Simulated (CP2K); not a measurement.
**CH3N (methanimine) at PBE0/cc-pVTZ**

What is the energy change on altering one bond length of CH3N (methanimine) at PBE0/cc-pVTZ? 

Program for the calculation: CP2K 2026.2.

**Experimental background.**

From NIST CCCBDB, for the gas: dipole moment 2 D.

The runs below are set against these values where they give the same quantity.

### Step 1. The structure to begin with

The species is CH3N (5 atoms), meant as a singlet with charge 0. SMILES: `C=N`. The shape is that of a PBE0-D4/def2-TZVP optimisation.

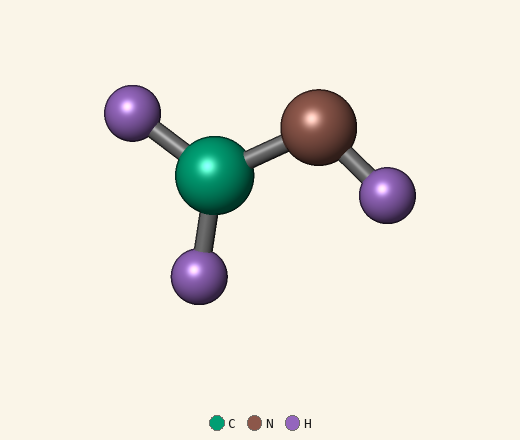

The structure, seen from a chosen angle (carbon teal, nitrogen brown, hydrogen purple).

### Step 2. The energy at PBE0/cc-pVTZ

The input, molecule.inp:

```
&GLOBAL
  PROJECT molecule
  RUN_TYPE ENERGY
  PRINT_LEVEL MEDIUM
&END GLOBAL

&FORCE_EVAL
  METHOD QUICKSTEP
  &DFT
    BASIS_SET_FILE_NAME ./cc_pvtz.basis
    POTENTIAL_FILE_NAME POTENTIAL
    &QS
      METHOD GAPW
      EPS_DEFAULT 1.0E-10
    &END QS
    &MGRID
      CUTOFF 280
      REL_CUTOFF 50
      NGRIDS 4
    &END MGRID
    &POISSON
      PERIODIC NONE
      POISSON_SOLVER MULTIPOLE
    &END POISSON
    &SCF
      SCF_GUESS ATOMIC
      EPS_SCF 1.0E-07
      MAX_SCF 100
      ADDED_MOS 5
      &DIAGONALIZATION
        ALGORITHM STANDARD
      &END DIAGONALIZATION
      &MIXING
        METHOD DIRECT_P_MIXING
        ALPHA 0.4
      &END MIXING
    &END SCF
    &XC
      &XC_FUNCTIONAL
        &HYB_GGA_XC_PBEH
        &END HYB_GGA_XC_PBEH
      &END XC_FUNCTIONAL
      &HF
        FRACTION 0.25
        &SCREENING
          EPS_SCHWARZ 1.0E-10
        &END SCREENING
        &MEMORY
          MAX_MEMORY 1050
        &END MEMORY
      &END HF
    &END XC
    &PRINT
      &MOMENTS
        PERIODIC F
        REFERENCE COM
        MAX_MOMENT 1
      &END MOMENTS
      &MO ON
        ENERGIES T
        OCCUPATION_NUMBERS T
        NDIGITS 6
        &EACH
          QS_SCF 0
        &END EACH
        ADD_LAST NUMERIC
      &END MO
      &LOWDIN ON
      &END LOWDIN
      &HIRSHFELD OFF
      &END HIRSHFELD
    &END PRINT
  &END DFT
  &SUBSYS
    &CELL
      ABC 8.7 9.8 7.6
      PERIODIC NONE
    &END CELL
    &COORD
      UNIT bohr
      C     -0.0702978    -0.7303791     0.0718096
      N      1.1776773     1.2364478    -0.4268891
      H     -2.0601794    -0.7570243     0.6476091
      H      0.8645497    -2.5641694    -0.0684081
      H      0.0882502     2.8153140    -0.2241215
    &END COORD
    &TOPOLOGY
      &CENTER_COORDINATES
      &END CENTER_COORDINATES
    &END TOPOLOGY
    &KIND C
      BASIS_SET cc-pVTZ
      POTENTIAL ALL
      LEBEDEV_GRID 194
      RADIAL_GRID 100
    &END KIND
    &KIND N
      BASIS_SET cc-pVTZ
      POTENTIAL ALL
      LEBEDEV_GRID 194
      RADIAL_GRID 100
    &END KIND
    &KIND H
      BASIS_SET cc-pVTZ
      POTENTIAL ALL
      LEBEDEV_GRID 194
      RADIAL_GRID 100
    &END KIND
  &END SUBSYS
&END FORCE_EVAL
```

Run with:

```bash
$ OMP_NUM_THREADS=1 cp2k.psmp -i molecule.inp -o molecule.out
```

The program printed, shortened:

```text
CP2K| version string:                                       CP2K version 2026.2
[...]
 GLOBAL| Method name                                                        CP2K
[...]
 GLOBAL| Run type                                                         ENERGY
[...]
 DFT| Spin restricted Kohn-Sham (RKS) calculation                            RKS
 DFT| Multiplicity                                                             1
[...]
 DFT| Charge                                                                   0
[...]
 FUNCTIONAL| HYB_GGA_XC_PBEH:
[...]
 QS| Method:                                                                GAPW
[...]
 QS| Density cutoff [a.u.]:                                                140.0
[...]
 QS| Relative density cutoff [a.u.]:                                        25.0
[...]
                             - Atoms:                                          5
[...]
                             - Spherical basis functions:                    102
[...]
 Number of electrons:                                                         16
[...]
     1 P_Mix/Diag. 0.40E+00    7.6     1.07430920       -94.7942554618 -9.48E+01
[...]
    17 DIIS/Diag.  0.44E-07    0.8     0.00000001       -94.5475615689 -1.85E-13
  *** SCF run converged in    17 steps ***
[...]
  Overlap energy of the core charge distribution:               0.00000431092705
  Self energy of the core charge distribution:                -81.14374523884399
  Core Hamiltonian energy:                                    -13.19837931009984
  Hartree energy:                                              29.68675519197863
  Exchange-correlation energy:                                 -4.21516240638598
  Hartree-Fock Exchange energy:                                -3.20060344804119
[...]
                     Mulliken Population Analysis
 #  Atom  Element  Kind  Atomic population                           Net charge
       1     C        1          6.091225                             -0.091225
       2     N        2          7.235708                             -0.235708
       3     H        3          0.928067                              0.071933
       4     H        3          0.890368                              0.109632
       5     H        3          0.854632                              0.145368
 # Total charge                             16.000000                 -0.000000
[...]
  Dipole moment [Debye]
    X= -0.1825926E+01 Y= -0.3932113E+00 Z=  0.5583122E+00  Total=      1.9494447
 ENERGY| Total FORCE_EVAL ( QS ) energy [hartree]            -94.547561568909771
[...]
```

Run time: 23 s. Hardware: 1 thread of Intel Xeon 6975P-C (Granite Rapids), shared host; peak memory 0.55 GiB.

### Step 3. The distorted shape at the same level

The input, molecule.xyz:

```xyz
5

C     -0.235299    -0.698706     0.117161
N      0.623200     0.654300    -0.225900
H     -1.288299    -0.712806     0.421861
H      0.259401    -1.669106     0.042961
H      0.046700     1.489800    -0.118600
```

The input, gas.inp:

```
&GLOBAL
  PROJECT_NAME gas
  RUN_TYPE ENERGY
  PRINT_LEVEL MEDIUM
&END GLOBAL

&FORCE_EVAL
  METHOD QUICKSTEP
  &DFT
    BASIS_SET_FILE_NAME ./cc_pvtz.basis
    POTENTIAL_FILE_NAME POTENTIAL
    CHARGE 0
    MULTIPLICITY 1
    &QS
      METHOD GAPW
      EPS_DEFAULT 1.0E-10
    &END QS
    &MGRID
      CUTOFF 280
      REL_CUTOFF 50
      NGRIDS 4
    &END MGRID
    &POISSON
      PERIODIC NONE
      POISSON_SOLVER MULTIPOLE
    &END POISSON
    &SCF
      SCF_GUESS ATOMIC
      EPS_SCF 1.0E-07
      MAX_SCF 150
      ADDED_MOS 10
      &DIAGONALIZATION
        ALGORITHM STANDARD
      &END DIAGONALIZATION
      &MIXING
        METHOD DIRECT_P_MIXING
        ALPHA 0.4
      &END MIXING
    &END SCF
    &XC
      &XC_FUNCTIONAL
        &HYB_GGA_XC_PBEH
        &END HYB_GGA_XC_PBEH
      &END XC_FUNCTIONAL
      &HF
        FRACTION 0.25
        &SCREENING
          EPS_SCHWARZ 1.0E-10
          SCREEN_ON_INITIAL_P F
        &END SCREENING
        &INTERACTION_POTENTIAL
          POTENTIAL_TYPE COULOMB
        &END INTERACTION_POTENTIAL
        &MEMORY
          MAX_MEMORY 1050
        &END MEMORY
      &END HF
    &END XC
    &PRINT
      &MOMENTS
        PERIODIC F
        REFERENCE COM
        MAX_MOMENT 1
      &END MOMENTS
      &MO ON
        ENERGIES T
        OCCUPATION_NUMBERS T
        NDIGITS 6
        &EACH
          QS_SCF 0
        &END EACH
        ADD_LAST NUMERIC
      &END MO
      &LOWDIN ON
      &END LOWDIN
      &HIRSHFELD OFF
      &END HIRSHFELD
    &END PRINT
  &END DFT
  &SUBSYS
    &CELL
      ABC [angstrom] 8.9 10.2 7.6
      PERIODIC NONE
    &END CELL
    &TOPOLOGY
      COORD_FILE_NAME molecule.xyz
      COORD_FILE_FORMAT XYZ
      &CENTER_COORDINATES
      &END CENTER_COORDINATES
    &END TOPOLOGY
    &KIND C
      BASIS_SET cc-pVTZ
      POTENTIAL ALL
      LEBEDEV_GRID 194
      RADIAL_GRID 100
    &END KIND
    &KIND N
      BASIS_SET cc-pVTZ
      POTENTIAL ALL
      LEBEDEV_GRID 194
      RADIAL_GRID 100
    &END KIND
    &KIND H
      BASIS_SET cc-pVTZ
      POTENTIAL ALL
      LEBEDEV_GRID 194
      RADIAL_GRID 100
    &END KIND
  &END SUBSYS
&END FORCE_EVAL
```

Run with:

```bash
$ OMP_NUM_THREADS=1 cp2k.psmp -i gas.inp -o gas.out
```

The program printed, shortened:

```text
CP2K| version string:                                       CP2K version 2026.2
[...]
 GLOBAL| Method name                                                        CP2K
[...]
 GLOBAL| Run type                                                         ENERGY
[...]
 DFT| Spin restricted Kohn-Sham (RKS) calculation                            RKS
 DFT| Multiplicity                                                             1
[...]
 DFT| Charge                                                                   0
[...]
 FUNCTIONAL| HYB_GGA_XC_PBEH:
[...]
 QS| Method:                                                                GAPW
[...]
 QS| Density cutoff [a.u.]:                                                140.0
[...]
 QS| Relative density cutoff [a.u.]:                                        25.0
[...]
                             - Atoms:                                          5
[...]
                             - Spherical basis functions:                    102
[...]
 Number of electrons:                                                         16
[...]
     1 P_Mix/Diag. 0.40E+00    7.4     1.03524497       -94.3478744254 -9.43E+01
[...]
    19 DIIS/Diag.  0.15E-06    0.8     0.00000010       -94.4487837567  4.26E-14
  *** SCF run converged in    19 steps ***
[...]
  Overlap energy of the core charge distribution:               0.00000173372766
  Self energy of the core charge distribution:                -81.14374523884399
  Core Hamiltonian energy:                                    -13.81845132991430
  Hartree energy:                                              30.37468602565688
  Exchange-correlation energy:                                 -4.08177041457055
  Hartree-Fock Exchange energy:                                -3.13865462313777
[...]
                     Mulliken Population Analysis
 #  Atom  Element  Kind  Atomic population                           Net charge
       1     C        1          6.121054                             -0.121054
       2     N        2          7.303957                             -0.303957
       3     H        3          0.872858                              0.127142
       4     H        3          0.858618                              0.141382
       5     H        3          0.843512                              0.156488
 # Total charge                             16.000000                 -0.000000
[...]
 ENERGY| Total FORCE_EVAL ( QS ) energy [hartree]            -94.448783756672498
[...]
```

Run time: 25 s. Hardware: 1 thread of Intel Xeon 6975P-C (Granite Rapids), shared host; peak memory 0.57 GiB.

### Step 4. What came out

At PBE0/cc-pVTZ:

```
                                                         quantity         value
                                        first shape: total energy  -94.54756 Eh
                                       first shape: dipole moment        1.95 D
                                         first shape: HOMO energy      -7.71 eV
                                         first shape: LUMO energy      -0.32 eV
                                       first shape: HOMO–LUMO gap       7.39 eV
                                    distorted shape: total energy  -94.44878 Eh
                                   distorted shape: dipole moment        2.29 D
                                     distorted shape: HOMO energy      -7.80 eV
                                     distorted shape: LUMO energy      -2.40 eV
                                   distorted shape: HOMO–LUMO gap       5.40 eV
energy change with the C1–N2 bond stretched from 1.261 to 1.639 Å      2.688 eV
```

**Reading.** With the C1–N2 bond stretched from 1.261 to 1.639 Å the energy rises by 2.69 eV (259 kJ/mol). Experiment gives 2.00 D for the dipole moment (NIST CCCBDB), so the computed value is 0.05 D (2.5 %) too low.
